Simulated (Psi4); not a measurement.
# CO2 (carbon dioxide): MP2/cc-pVTZ

What is the vertical ionisation energy of CO2 (carbon dioxide) at MP2/cc-pVTZ? The job is set up through a Python script.

The results are computed with Psi4 1.11.

2 further runs of the same task are left out: 2 set aside as unsound or not needed.

**The experiment to reproduce.**

From NIST CCCBDB, for the gas: vertical ionisation energy 13.78 eV.

How close the calculation comes is told below.

### Step 1. Starting point

The species is CO2 (3 atoms), meant as a singlet with charge 0. SMILES: `O=C=O`. The coordinates come from a PBE0-D4/def2-TZVP relaxation.

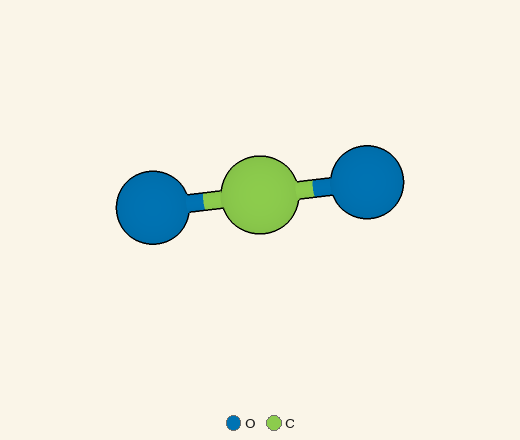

The structure, seen from a chosen angle (oxygen blue, carbon green).

### Step 2. The energy at MP2/cc-pVTZ

Contents of calc.py:

```python
import psi4

psi4.set_memory(1600000000)
psi4.set_num_threads(1)
psi4.set_output_file('output.dat', False)

molecule = psi4.geometry("""
0 1
O      0.371620    -1.091900     0.088230
C      0.000120     0.000050     0.000070
O     -0.371750     1.091850    -0.088290
symmetry c1
no_reorient
no_com
""")

psi4.set_options({
    'reference': 'rhf',
    'puream': True,
    'e_convergence': 1e-09,
    'd_convergence': 1e-08,
    'scf_type': 'pk',
    'num_frozen_docc': 3,
    'mp2_type': 'conv',
})

energy_value = psi4.energy("mp2/cc-pVTZ")
print(f'total energy {energy_value:.8f} hartree = {energy_value * 27.211386:.5f} eV')
```

Command:

```
$ python calc.py
```

output.dat:

```text
[...]
  Running in c1 symmetry.
[...]
  Nuclear repulsion =   58.554711849314685
[...]
  Multiplicity = 1
[...]
  Nalpha       = 11
  Nbeta        = 11
[...]
    Number of basis functions: 90
[...]
   @RHF iter   1:  -187.62574099117040   -7.56515e-01   5.54084e-03 ADIIS/DIIS
[...]
   @RHF iter  10:  -187.70791167099790   -9.37916e-13   4.85735e-09 DIIS
[...]
    Orbital Energies [Eh]
    ---------------------
    Doubly Occupied:
       1A    -20.648291     2A    -20.648244     3A    -11.456152
       4A     -1.531236     5A     -1.478214     6A     -0.798175
       7A     -0.741872     8A     -0.715216     9A     -0.715216
      10A     -0.542654    11A     -0.542654
[...]
  @RHF Final Energy:  -187.70791167099790
   => Energetics <=
    Nuclear Repulsion Energy =             58.5547118493146854
    One-Electron Energy =                -372.8894014644959043
    Two-Electron Energy =                 126.6267779441833170
    Total Energy =                       -187.7079116709979019
[...]
 Multipole Moments:
 ------------------------------------------------------------------------------------
     Multipole            Electronic (a.u.)      Nuclear  (a.u.)        Total (a.u.)
 ------------------------------------------------------------------------------------
 L = 1.  Multiply by 2.5417464519 to convert [e a0] to [Debye]
 Dipole X            :          0.0008603           -0.0006047            0.0002556
 Dipole Y            :          0.0003097           -0.0001890            0.0001207
 Dipole Z            :          0.0002531           -0.0001134            0.0001397
 Magnitude           :                                                    0.0003153
[...]
	SCS-MP2 Total Energy (a.u.)        :  -188.28815905975418
	SOS-MP2 Total Energy (a.u.)        :  -188.23448838022651
	SCSN-MP2 Total Energy (a.u.)       :  -187.99129285890413
[...]
	SOS-PI-MP2 Total Energy (a.u.)     :  -188.32225116509795
[...]
	MP2 Total Energy (a.u.)            :  -188.30773763393813
[...]
```

On the terminal:

```text
total energy -188.30773763 hartree = -5124.11454 eV
```

Wall time 3.6 s (1 thread of Intel Xeon 6975P-C (Granite Rapids), shared host); peak memory 0.47 GiB.

### Step 3. The doublet cation, same level

Contents of calc.py:

```python
import psi4

psi4.set_memory(1600000000)
psi4.set_num_threads(1)
psi4.core.set_output_file('run.log', False)

molecule = psi4.geometry("""
1 2
O      0.371620    -1.091900     0.088230
C      0.000120     0.000050     0.000070
O     -0.371750     1.091850    -0.088290
symmetry c1
no_reorient
no_com
""")

psi4.set_options({
    'basis': 'cc-pVTZ',
    'reference': 'uhf',
    'puream': True,
    'e_convergence': 1e-09,
    'd_convergence': 1e-08,
    'scf_type': 'pk',
    'num_frozen_docc': 3,
    'mp2_type': 'conv',
    'maxiter': 100,
})

energy_value = psi4.energy('mp2')
print('E =', round(energy_value, 9))
```

Command:

```
$ python calc.py
```

run.log:

```text
[...]
  Running in c1 symmetry.
[...]
  Nuclear repulsion =   58.554711849314685
[...]
  Multiplicity = 2
[...]
  Nalpha       = 11
  Nbeta        = 10
[...]
    Number of basis functions: 90
[...]
   @UHF iter   1:  -187.13704617142523   -2.67820e-01   4.63693e-03 ADIIS/DIIS
[...]
   @UHF iter  13:  -187.25222397798075   -1.10845e-11   9.58044e-09 DIIS
[...]
   @S^2 Observed:                9.508937616E-01
[...]
    Orbital Energies [Eh]
    ---------------------
    Alpha Occupied:
       1A    -21.089754     2A    -21.089716     3A    -11.792540
       4A     -1.946509     5A     -1.912217     6A     -1.184977
       7A     -1.143053     8A     -1.139782     9A     -1.094277
      10A     -1.036950    11A     -0.960628
    Alpha Virtual:
      12A     -0.130853    13A     -0.120437    14A     -0.104391
      15A      0.094628    16A      0.134857    17A      0.136528
      18A      0.232273    19A      0.386428    20A      0.406123
      21A      0.427893    22A      0.442986    23A      0.454787
      24A      0.455732    25A      0.625766    26A      0.650243
[...]
  @UHF Final Energy:  -187.25222397798075
   => Energetics <=
    Nuclear Repulsion Energy =             58.5547118493146854
    One-Electron Energy =                -364.4474215429002584
    Two-Electron Energy =                 118.6404857156048109
    Total Energy =                       -187.2522239779807478
  UHF NO Occupations:
  HONO-2 :    9  A 1.9971976
  HONO-1 :   10  A 1.9018665
[...]
 Multipole Moments:
 ------------------------------------------------------------------------------------
     Multipole            Electronic (a.u.)      Nuclear  (a.u.)        Total (a.u.)
 ------------------------------------------------------------------------------------
 L = 1.  Multiply by 2.5417464519 to convert [e a0] to [Debye]
 Dipole X            :          0.0007924           -0.0006047            0.0001877
 Dipole Y            :          0.0002503           -0.0001890            0.0000613
 Dipole Z            :          0.0002230           -0.0001134            0.0001096
 Magnitude           :                                                    0.0002258
[...]
	SCS-MP2 Total Energy (a.u.)        :  -187.75547240579581
	SOS-MP2 Total Energy (a.u.)        :  -187.70951055281878
	SCSN-MP2 Total Energy (a.u.)       :  -187.49490256169935
[...]
	SOS-PI-MP2 Total Energy (a.u.)     :  -187.78572498195845
[...]
	MP2 Total Energy (a.u.)            :  -187.77118168261015
[...]
```

The script printed:

```text
E = -187.771181683
```

Run time: 4.5 s. Hardware: 1 thread of Intel Xeon 6975P-C (Granite Rapids), shared host; peak memory 0.47 GiB.

### Step 4. Results

At MP2/cc-pVTZ, 3 core orbitals frozen:

| quantity | value |
| --- | --- |
| singlet CO2: total energy | -188.30774 Eh |
| singlet CO2: HOMO energy (Hartree–Fock orbitals) | -14.77 eV |
| singlet CO2: LUMO energy (Hartree–Fock orbitals) | 4.78 eV |
| singlet CO2: HOMO–LUMO gap (Hartree–Fock orbitals) | 19.55 eV |
| singlet CO2: correlation energy (3 core orbitals frozen) | -599.8 mEh |
| doublet cation: total energy | -187.77118 Eh |
| doublet cation: HOMO energy (Hartree–Fock orbitals) (highest over α and β) | -24.65 eV |
| doublet cation: LUMO energy (Hartree–Fock orbitals) (lowest over α and β) | -10.27 eV |
| doublet cation: correlation energy (3 core orbitals frozen) | -519.0 mEh |
| doublet cation: ⟨S²⟩ of the reference determinant | 0.951 |
| vertical ionisation energy (to the doublet cation) | 14.600 eV |

**Reading.** Removing an electron at fixed nuclei costs 14.60 eV (337 kcal/mol). The measured vertical value is 13.78 eV (NIST CCCBDB): this level is 0.82 eV (6 %) too high. ⟨S²⟩ (doublet cation) is 0.95 where a pure doublet has 0.75: the reference is spin-contaminated.
